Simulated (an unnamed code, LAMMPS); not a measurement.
## Molecular dynamics of glassy 40SiO2-28Al2O3-16Li2O-16SrO (mol %) (85 atoms)

Wanted: a short trajectory of glassy 40SiO2-28Al2O3-16Li2O-16SrO (mol %) (85 atoms) with its pair distributions.

Program: the unnamed code. Level of theory: Kohn-Sham DFT, revPBE, PAW (set soft_2), plane waves. Results are calculated unless marked as measured.

## Step 1: Set-up

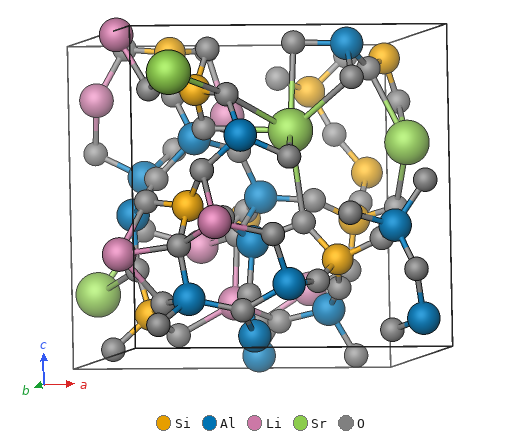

Start, viewed slightly off an axis; silicon orange, aluminium blue, lithium pink, strontium green, oxygen grey.

The cell holds 85 atoms: 10 Si, 14 Al, 8 Li, 4 Sr and 49 O. Cell: a = 10.327 Å, b = 10.327 Å, c = 10.327 Å, α = 90.0°, β = 90.0°, γ = 90.0°. 85 atoms (10 Si, 14 Al, 8 Li, 4 Sr, 49 O) placed at random at 2.79 g/cm³, melted at 4000 K for 10 ps at fixed volume with the Morse and Coulomb pair potential with partial charges (Pedone, Malavasi, Menziani, Cormack and Segre, J. Phys. Chem. B 110, 11780 (2006)). Quenched from 4000 K to 300 K at 6 K/ps and fixed volume, held 5 ps, then minimised at fixed cell.

What the set-up can't give: The quench rate of 6 K/ps far exceeds what a furnace or splat quench reaches, so expect more defects and frozen-in strain than in a real sample. The network of bonds at the start is that of the classical potential that made the cell, and needn't be the one that DFT or experiment would give. Only the Γ point is sampled, in a cell whose shortest periodic width is 10 Å.

## Step 2: Making the structure

A classical potential supplies the starting structure, since it reaches far longer times than DFT.

This step: classical MD, Morse and Coulomb pair potential with partial charges (Pedone, Malavasi, Menziani, Cormack and Segre, J. Phys. Chem. B 110, 11780 (2006)) (LAMMPS 22 Jul 2025 - Update 4).

in.lmp

```
# melt-quench of Si10Al14Li8Sr4O49
units metal
atom_style charge
boundary p p p
region box block 0 10.3272 0 10.3272 0 10.3272
create_box 5 box
mass 1 28.0850   # Si
mass 2 26.9815   # Al
mass 3 6.9400   # Li
mass 4 87.6200   # Sr
mass 5 15.9990   # O
create_atoms 1 random 10 433863 NULL overlap 1.5 maxtry 2000
create_atoms 2 random 14 433870 NULL overlap 1.5 maxtry 2000
create_atoms 3 random 8 433877 NULL overlap 1.5 maxtry 2000
create_atoms 4 random 4 433884 NULL overlap 1.5 maxtry 2000
create_atoms 5 random 49 433891 NULL overlap 1.5 maxtry 2000
pair_style hybrid/overlay pedone 5.5 coul/long 8.0
pair_coeff * * coul/long
pair_coeff 1 5 pedone 0.340554 2.006700 2.100000 1   # Si-O
pair_coeff 2 5 pedone 0.361581 1.900442 2.164818 0.9   # Al-O
pair_coeff 3 5 pedone 0.001114 3.429506 2.681360 1   # Li-O
pair_coeff 4 5 pedone 0.019623 1.886000 3.328330 3   # Sr-O
pair_coeff 5 5 pedone 0.042395 1.379316 3.618701 22   # O-O
set type 1 charge 2.4
set type 2 charge 1.8
set type 3 charge 0.6
set type 4 charge 1.2
set type 5 charge -1.2
kspace_style pppm 1.0e-4
neigh_modify delay 0 every 1 check yes
thermo_style custom step time temp pe press density
thermo_modify norm yes
timestep 0.002
thermo 100
# [... 18 lines left out ...]
thermo 1250
fix md all nvt temp 300 300 0.2
run 2500 post no
unfix md
thermo 100
min_style cg
minimize 0 1e-3 2000 20000
write_dump all custom glass.dump id type xs ys zs modify sort id
```

Command:

```console
lmp -in in.lmp -log none -nocite
```

Numbers of over 12 decimals in the logs are rounded to 6 here.

The program printed:

```text
LAMMPS (22 Jul 2025 - Update 4)
Created orthogonal box = (0 0 0) to (10.3272 10.3272 10.3272)
Created 10 atoms
Created 14 atoms
Created 8 atoms
Created 4 atoms
Created 49 atoms
PPPM initialization ...
  G vector (1/distance) = 0.38732042
  grid = 12 12 12
  estimated relative force accuracy = 4.0234882e-05
   Step          Time           Temp          PotEng         Press         Density
         0   0              0             -3.7640816      589653.11      2.7869592
        70   0.14           0             -12.859166     -27650.753      2.7869592
Loop for 70 steps with 85 atoms
Minimization stats:
  Stopping criterion = energy tolerance
  Energy initial, next-to-last, final =
     -3.76408158574035  -12.8580119017911  -12.8591662760172
  Force two-norm initial, final = 251.01535 2.5779302
  Iterations, force evaluations = 70 83
   Step          Time           Temp          PotEng         Press         Density
[... 12 lines left out ...]
[... 1 line left out ...]
Loop for 5000 steps with 85 atoms
   Step          Time           Temp          PotEng         Press         Density
[... 12 lines left out ...]
Loop for 308333 steps with 85 atoms
   Step          Time           Temp          PotEng         Press         Density
[... 2 lines left out ...]
    316250   632.5          309.0195      -13.049641     -13835.475      2.7869592
    316833   633.666        278.99849     -13.046766     -14391.706      2.7869592
Loop for 2500 steps with 85 atoms
   Step          Time           Temp          PotEng         Press         Density
    316833   633.666        278.99849     -13.046766     -14391.706      2.7869592
    316850   633.7          278.99849     -13.086778     -19315.897      2.7869592
Loop for 17 steps with 85 atoms
Minimization stats:
  Stopping criterion = linesearch alpha is zero
  Energy initial, next-to-last, final =
       -13.04676636684   -13.086778218875   -13.086778218875
  Force two-norm initial, final = 11.620285 0.36722989
  Iterations, force evaluations = 17 67
```

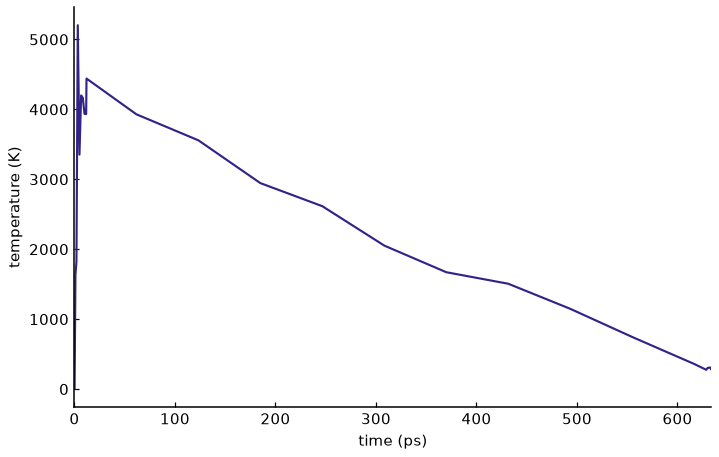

Temperature against time.

## Step 3: Dynamics at 300 K

A Langevin thermostat couples each atom to a heat bath, at the price of damped dynamics. The time step is 1.0 fs.

input.yaml

```yaml
crystal:
  lattice:
    - [10.3272, 0.0, 0.0]
    - [0.0, 10.3272, 0.0]
    - [0.0, 0.0, 10.3272]
  atoms:
    - { symbol: Si, position: [0.70736, 0.32857, 0.29268] }
    - { symbol: Si, position: [0.90665, 0.5392, 0.92761] }
    - { symbol: Si, position: [0.26176, 0.30095, 0.81847] }
    - { symbol: Si, position: [0.15031, 0.505, 0.13473] }
    - { symbol: Si, position: [0.26665, 0.71498, 0.96072] }
    - { symbol: Si, position: [0.22297, 0.25417, 0.45618] }
    - { symbol: Si, position: [0.75692, 0.9853, 0.85426] }
    - { symbol: Si, position: [0.83062, 0.67546, 0.43824] }
    - { symbol: Si, position: [0.92132, 0.92191, 0.59856] }
    - { symbol: Si, position: [0.54779, 0.99168, 0.46458] }
    - { symbol: Al, position: [0.3095, 0.56739, 0.68503] }
    - { symbol: Al, position: [0.19667, 0.80628, 0.58042] }
    - { symbol: Al, position: [0.84344, 0.08849, 0.38228] }
    - { symbol: Al, position: [0.46092, 0.43346, 0.35522] }
    - { symbol: Al, position: [0.73826, 0.2764, 0.95846] }
    - { symbol: Al, position: [0.50815, 0.0993, 0.20357] }
    - { symbol: Al, position: [0.55424, 0.8374, 0.02802] }
    - { symbol: Al, position: [0.73316, 0.61796, 0.15652] }
    - { symbol: Al, position: [0.92625, 0.07817, 0.09257] }
    - { symbol: Al, position: [0.44186, 0.32805, 0.05709] }
    - { symbol: Al, position: [0.10694, 0.54116, 0.44675] }
    - { symbol: Al, position: [0.53603, 0.67234, 0.5089] }
    - { symbol: Al, position: [0.35467, 0.05802, 0.66259] }
    - { symbol: Al, position: [0.21012, 0.19458, 0.16322] }
    - { symbol: Li, position: [0.04078, 0.75666, 0.81649] }
    - { symbol: Li, position: [0.01765, 0.30399, 0.99115] }
    - { symbol: Li, position: [0.36535, 0.77183, 0.3633] }
    - { symbol: Li, position: [0.43698, 0.6116, 0.1766] }
    - { symbol: Li, position: [0.72814, 0.89577, 0.23751] }
    - { symbol: Li, position: [0.45862, 0.79276, 0.76883] }
    - { symbol: Li, position: [0.2603, 0.01557, 0.39133] }
    - { symbol: Li, position: [0.01478, 0.30739, 0.31064] }
    - { symbol: Sr, position: [0.561, 0.3025, 0.69091] }
    - { symbol: Sr, position: [0.94375, 0.38454, 0.65702] }
    - { symbol: Sr, position: [0.12384, 0.016, 0.85625] }
    - { symbol: Sr, position: [0.04632, 0.81482, 0.21831] }
    - { symbol: O, position: [0.6962, 0.63672, 0.49571] }
    - { symbol: O, position: [0.19936, 0.62794, 0.5645] }
    - { symbol: O, position: [0.4445, 0.59782, 0.38618] }
    - { symbol: O, position: [0.50882, 0.06703, 0.59579] }
    - { symbol: O, position: [0.31142, 0.89682, 0.67126] }
    - { symbol: O, position: [0.03056, 0.50885, 0.02853] }
    - { symbol: O, position: [0.72498, 0.13976, 0.84595] }
    - { symbol: O, position: [0.09505, 0.10733, 0.07895] }
    - { symbol: O, position: [0.15838, 0.3548, 0.16099] }
    - { symbol: O, position: [0.87208, 0.9808, 0.96416] }
    - { symbol: O, position: [0.17709, 0.17344, 0.32862] }
    - { symbol: O, position: [0.33354, 0.15983, 0.79573] }
    - { symbol: O, position: [0.12176, 0.56575, 0.27847] }
    - { symbol: O, position: [0.5222, 0.83946, 0.47685] }
    - { symbol: O, position: [0.46107, 0.62765, 0.65044] }
    - { symbol: O, position: [0.83083, 0.40509, 0.88875] }
    - { symbol: O, position: [0.62258, 0.22011, 0.21957] }
    - { symbol: O, position: [0.3974, 0.79685, 0.97207] }
    - { symbol: O, position: [0.69021, 0.02335, 0.41736] }
    - { symbol: O, position: [0.0573, 0.87068, 0.65852] }
    - { symbol: O, position: [0.81863, 0.62841, 0.01339] }
    - { symbol: O, position: [0.11494, 0.36798, 0.47773] }
    - { symbol: O, position: [0.1419, 0.80419, 0.97805] }
    - { symbol: O, position: [0.89284, 0.01091, 0.24115] }
    - { symbol: O, position: [0.63939, 0.89326, 0.89007] }
    - { symbol: O, position: [0.24821, 0.14293, 0.55998] }
    - { symbol: O, position: [0.94287, 0.57356, 0.46897] }
    - { symbol: O, position: [0.57435, 0.96633, 0.13371] }
    - { symbol: O, position: [0.61092, 0.37201, 0.41161] }
    - { symbol: O, position: [0.57914, 0.32176, 0.96518] }
    - { symbol: O, position: [0.19932, 0.84368, 0.41898] }
    - { symbol: O, position: [0.81666, 0.70341, 0.28312] }
    - { symbol: O, position: [0.8249, 0.94274, 0.7185] }
    - { symbol: O, position: [0.44895, 0.04399, 0.3542] }
    - { symbol: O, position: [0.26134, 0.64624, 0.82403] }
    - { symbol: O, position: [0.85512, 0.22428, 0.06657] }
    - { symbol: O, position: [0.30731, 0.40034, 0.70665] }
    - { symbol: O, position: [0.37486, 0.17436, 0.12685] }
    - { symbol: O, position: [0.3148, 0.3571, 0.94934] }
    - { symbol: O, position: [0.7361, 0.45724, 0.21269] }
    - { symbol: O, position: [0.87767, 0.81204, 0.49959] }
    - { symbol: O, position: [0.59411, 0.70388, 0.12586] }
    - { symbol: O, position: [0.93411, 0.05444, 0.52019] }
    - { symbol: O, position: [0.44506, 0.42385, 0.19011] }
    - { symbol: O, position: [0.25649, 0.60745, 0.07791] }
    - { symbol: O, position: [0.34904, 0.3347, 0.42521] }
    - { symbol: O, position: [0.83384, 0.2569, 0.35357] }
    - { symbol: O, position: [0.95915, 0.59375, 0.79736] }
    - { symbol: O, position: [0.11062, 0.27568, 0.82052] }
kpoints:
  mp_grid: { grid: [1, 1, 1] }
hamiltonian:
  xc: revpbe
scf:
  occupations: { method: fermi_dirac, width: 0.025 }
output:
  forces: true
  stress: true
md:
  timestep: 1.0
  n_steps: 200
  ensemble: nvt_langevin
  temperature: 300
  initial_velocities: maxwell_boltzmann
  seed: 6726
```

Command:

```console
dft run input.yaml --threads 4 --pin off --max-ram 8192MiB --backend cpu --events-out ev --progress --plain --runs-dir out
```

The program printed:

```text
Warning: md: disabling space-group detection — thermal motion breaks the input geometry's symmetry, so no spatial operation reduces the k-mesh or symmetrises the density; time reversal is kept, so that k and −k are solved as one point where they differ and the mesh holds both, and exact exchange and, on two spinor components, a DFT+U term hold to it where the run has them: [...]
Warning: output.stress: scf.convergence.dr2_threshold = 8.5e-8 eV (the default of an md: trajectory) is looser than the 8.5e-9 eV advised for a printed stress (1e-10 eV for each atom of the cell: 85). What an SCF threshold leaves in a stress goes as its square root, and in the free energy as the threshold itself, and one threshold admits the most on a small cell: [...]
Engine: dft, aarch64-unknown-linux-gnu
Pseudopotentials: kind: paw
Pseudopotential: Si, paw, valence charge 4, recommended cutoff 420 eV (normal), Si.paw
Pseudopotential: Al, paw, valence charge 3, recommended cutoff 420 eV (normal), Al.paw
Pseudopotential: Li, paw, valence charge 3, recommended cutoff 420 eV (normal), Li.paw
Pseudopotential: Sr, paw, valence charge 10, recommended cutoff 420 eV (normal), Sr.paw
Pseudopotential: O, paw, valence charge 6, recommended cutoff 420 eV (normal), O.paw
[... 5 lines on functional and potentials left out ...]
Crystal: 85 atoms, lattice volume = 1101.407 Å³
Basis set: ecut = 420 eV, 21559 PW (Γ), exchange–correlation on 144×144×144 points (8 copies of the dense FFT grid, shifted against one another)
Bands: 305, of which v1, the nominal top of the filled ones, is band 220 counted from 1 (219 counted from 0)
Symmetry: 1 space group operations
k-points: 1
[... 15 lines on functional and potentials left out ...]
Initial density: superposition of atomic densities (neutral atoms: chi_scale 0, normalization atom), corrected by the library's trained network
Initial wavefunctions: pseudopotential atomic-orbital guess
Functional: x = revpbe(κ = 1.245, μ = 0.219515), c = pbe(β = 0.066725)
SCF iter   1: F=—  HF=-57748.633160 eV  |F-HF|=—  |Δ(HF+E_count)|=         —  Δρ=3.77e-3  dr2=2.00e-1  ethr=1.77e-3  ⟨swp⟩=7.0  Hψ=1561  notcnv=0  defer=64
preconditioner: auto → Resta (q_TF=auto, 2.341 Å⁻¹)  ε∞=3.2  [insulator: Δε(μ)=3.408 eV  Ē_g=15.478 eV  σ=0.025 eV  W_gap=1.00  n_scr=250 (ndim 8)  ℏωp=22.8 eV  f_vac=0.101  D(μ)=0.00/eV (n_scr^D=0)  ε∞_Penn≈3.2]
SCF iter   2: F=—  HF=-57748.616108 eV  |F-HF|=—  |Δ(HF+E_count)|=   1.71e-2  Δρ=1.91e-3  dr2=2.98e-2  ethr=4.54e-5  ⟨swp⟩=2.0  Hψ=500  notcnv=0  defer=81
SCF iter   3: F=—  HF=-57748.618918 eV  |F-HF|=—  |Δ(HF+E_count)|=   2.81e-3  Δρ=7.83e-4  dr2=9.72e-3  ethr=6.77e-6  ⟨swp⟩=2.0  Hψ=375  notcnv=0  defer=81
SCF iter   4: F=—  HF=-57748.620689 eV  |F-HF|=—  |Δ(HF+E_count)|=   1.77e-3  Δρ=2.30e-4  dr2=6.56e-4  ethr=2.21e-6  ⟨swp⟩=2.0  Hψ=389  notcnv=0  defer=81
SCF iter   5: F=—  HF=-57748.621074 eV  |F-HF|=—  |Δ(HF+E_count)|=   3.85e-4  Δρ=1.47e-4  dr2=2.22e-4  ethr=1.49e-7  ⟨swp⟩=2.0  Hψ=428  notcnv=0  defer=81
SCF iter   6: F=—  HF=-57748.621186 eV  |F-HF|=—  |Δ(HF+E_count)|=   1.12e-4  Δρ=3.50e-5  dr2=1.50e-5  ethr=5.05e-8  ⟨swp⟩=2.0  Hψ=389  notcnv=0  defer=81
SCF iter   7: F=—  HF=-57748.621805 eV  |F-HF|=—  |Δ(HF+E_count)|=   6.19e-4  Δρ=2.24e-5  dr2=4.78e-6  ethr=3.41e-9  ⟨swp⟩=2.0  Hψ=525  notcnv=0  defer=81
SCF iter   8: F=—  HF=-57748.621809 eV  |F-HF|=—  |Δ(HF+E_count)|=   3.79e-6  Δρ=7.80e-6  dr2=6.56e-7  ethr=1.09e-9  ⟨swp⟩=2.0  Hψ=415  notcnv=0  defer=81
SCF iter   9: F=-57748.621810 eV  HF=-57748.621810 eV  |F-HF|=1.13e-7  |Δ(HF+E_count)|=   1.14e-6  Δρ=2.49e-6  dr2=7.91e-8  ethr=1.93e-11  ⟨swp⟩=3.0  Hψ=972  notcnv=0
SCF 1 converged in 9 iterations: F = -57748.621810 eV  dr2 = 7.91e-8
[... from here on, the SCF cycles and remarks between the steps are left out, and one step in 2 is shown ...]
md step     0: t =     0.00 fs  T =   296.5 K  F+E_penalty+E_count = -57748.62180992 eV  E_kin = 3.257352 eV  P_inst = 7.7543 GPa  (9 SCF iters)
md step     1: t =     1.00 fs  T =   295.9 K  F+E_penalty+E_count = -57748.59773344 eV  E_kin = 3.251489 eV  P_inst = 7.7206 GPa  (8 SCF iters)
md step     3: t =     3.00 fs  T =   283.2 K  F+E_penalty+E_count = -57748.55189824 eV  E_kin = 3.111151 eV  P_inst = 7.5017 GPa  (8 SCF iters)
md step     5: t =     5.00 fs  T =   282.1 K  F+E_penalty+E_count = -57748.55451294 eV  E_kin = 3.099227 eV  P_inst = 7.1094 GPa  (6 SCF iters)
md step     7: t =     7.00 fs  T =   293.3 K  F+E_penalty+E_count = -57748.66796350 eV  E_kin = 3.222233 eV  P_inst = 6.5465 GPa  (6 SCF iters)
md step     9: t =     9.00 fs  T =   309.0 K  F+E_penalty+E_count = -57748.88079771 eV  E_kin = 3.395231 eV  P_inst = 5.8390 GPa  (6 SCF iters)
md step    11: t =    11.00 fs  T =   324.5 K  F+E_penalty+E_count = -57749.14196067 eV  E_kin = 3.564859 eV  P_inst = 5.0144 GPa  (6 SCF iters)
md step    13: t =    13.00 fs  T =   353.3 K  F+E_penalty+E_count = -57749.39080793 eV  E_kin = 3.881630 eV  P_inst = 4.1400 GPa  (6 SCF iters)
md step    15: t =    15.00 fs  T =   361.5 K  F+E_penalty+E_count = -57749.57163038 eV  E_kin = 3.971450 eV  P_inst = 3.2719 GPa  (6 SCF iters)
md step    17: t =    17.00 fs  T =   358.6 K  F+E_penalty+E_count = -57749.61910526 eV  E_kin = 3.939615 eV  P_inst = 2.4824 GPa  (6 SCF iters)
md step    19: t =    19.00 fs  T =   353.0 K  F+E_penalty+E_count = -57749.57275440 eV  E_kin = 3.878834 eV  P_inst = 1.7931 GPa  (6 SCF iters)
md step    21: t =    21.00 fs  T =   347.9 K  F+E_penalty+E_count = -57749.44931326 eV  E_kin = 3.822228 eV  P_inst = 1.2360 GPa  (6 SCF iters)
md step    23: t =    23.00 fs  T =   334.1 K  F+E_penalty+E_count = -57749.23376854 eV  E_kin = 3.670962 eV  P_inst = 0.8026 GPa  (6 SCF iters)
md step    25: t =    25.00 fs  T =   307.6 K  F+E_penalty+E_count = -57748.95859926 eV  E_kin = 3.379797 eV  P_inst = 0.4536 GPa  (6 SCF iters)
[...]
md step   193: t =   193.00 fs  T =   273.5 K  F+E_penalty+E_count = -57749.20125952 eV  E_kin = 3.005437 eV  P_inst = 2.8567 GPa  (6 SCF iters)
md step   195: t =   195.00 fs  T =   258.8 K  F+E_penalty+E_count = -57749.05781636 eV  E_kin = 2.843139 eV  P_inst = 2.7695 GPa  (6 SCF iters)
md step   197: t =   197.00 fs  T =   257.0 K  F+E_penalty+E_count = -57748.99446978 eV  E_kin = 2.823458 eV  P_inst = 2.6973 GPa  (6 SCF iters)
md step   199: t =   199.00 fs  T =   252.1 K  F+E_penalty+E_count = -57749.02591853 eV  E_kin = 2.769460 eV  P_inst = 2.5851 GPa  (6 SCF iters)
md step   200: t =   200.00 fs  T =   257.5 K  F+E_penalty+E_count = -57749.07784047 eV  E_kin = 2.828906 eV  P_inst = 2.5304 GPa  (8 SCF iters)
SCF converged after 8 iterations
Free energy (F): -57749.077840 eV
Harris-Foulkes:  -57749.077840 eV  (|F-HF|=1.64e-9)
Internal energy: -57749.077840 eV  (E = F + TS)
E sigma→0 (E₀):  -57749.077840 eV
Fermi energy:    5.824459 eV
--- Per-component energies (eV) ---
  E_band       = -2186.615115
  E_kinetic    = 10691.332765
  E_local      = -27351.459583  (includes V_loc(G=0)·N_el)
  E_nonlocal   = 3226.978610
  E_hartree    = 9833.984554
  E_xc         = -5577.625894
  E_vxc        = -6323.222760  (∫ρ·V_xc dr)
  E_paw        = -30512.239905  (= ΣΔE_a)
  E_vpaw       = -2098.334551  (= ΣTr[D̂ρ^β])
  E_aug_tail   = 0.122472  (compensation charges beyond the density's cutoff)
  E_ewald      = -18058.830004
  E_core_change = -1.340857  (= ΣΔE_core)
  E_smearing   = -0.000000  (= −TS)
  E_closure    = 0.000000  (closes the sum)
  Σ components = -57749.077840   (vs F -57749.077840, Δ=0.00e0)
--- Forces (eV/Å), atoms counted from 1 ---
  atom   1  Si    -1.94060678     0.34910180     0.37616819
  atom   2  Si     0.75238637    -0.32436508    -0.58156360
  atom   3  Si     0.38730704     1.41903509    -1.46402748
  atom   4  Si    -1.29052537     0.84646286     0.78152768
  atom   5  Si    -0.64691862    -1.14421380     0.57096639
  atom   6  Si     0.60297587    -1.90442732    -1.33692159
  atom   7  Si     2.19557373    -0.50999042    -0.57962658
  atom   8  Si    -0.83413322    -0.21797832     1.94370540
  atom   9  Si     1.53188426    -1.41309172     0.82219691
  atom  10  Si    -0.05368389    -1.65077426    -0.16092554
  atom  11  Al     0.12507507     1.04157703     0.25925849
  atom  12  Al    -0.70644728    -0.01170908    -0.71488425
  atom  13  Al    -0.46170186     0.28570648    -0.24812560
  atom  14  Al     0.57896367    -0.67893232    -0.58686531
[...]
atom  84  O     -0.03559735    -0.63880308     0.16695498
  atom  85  O     -0.26408227    -0.44791121     0.17660761
  max |Σ_I F_I| component: 1.03e-4 eV/Å
--- Stress (GPa, compression-positive) ---
        3.475168      -1.488891      -1.449240
       -1.488894       2.153600      -0.212700
       -1.449238      -0.212698       1.139287
  P = ⅓ Tr σ = 2.2560 GPa (22.560 kbar)
--- MD trajectory: 200 steps, t = 0.0 → 200.0 fs ---
  final state: T = 257.5 K   F+E_penalty+E_count = -57749.07784047 eV   E_kin = 2.828906 eV
```

Run time: 18 min. Hardware: 4 threads of Arm Neoverse V2, shared host; peak memory 1.4 GiB; 68 min of CPU time.

In the SCF lines HF is the Harris–Foulkes energy and dr2 the Hartree energy of the density residual, in eV; the loop may stop once dr2 is under the threshold and the program's other checks hold. Hψ counts applications of the Hamiltonian.

The program notes that the SCF threshold is loose for the stress and it switched symmetry off.

(Continued in part 2 of 4.)

[Logs are printed without paths, hosts, clocks, repeated set-up lines and the standing remarks that a program may print on its own settings, such as how far it seeks lower states.]

[Hosts, paths, dates, database ids (printed as entryN), source tags and the programs' standing remarks are cut or masked in the printed files.]
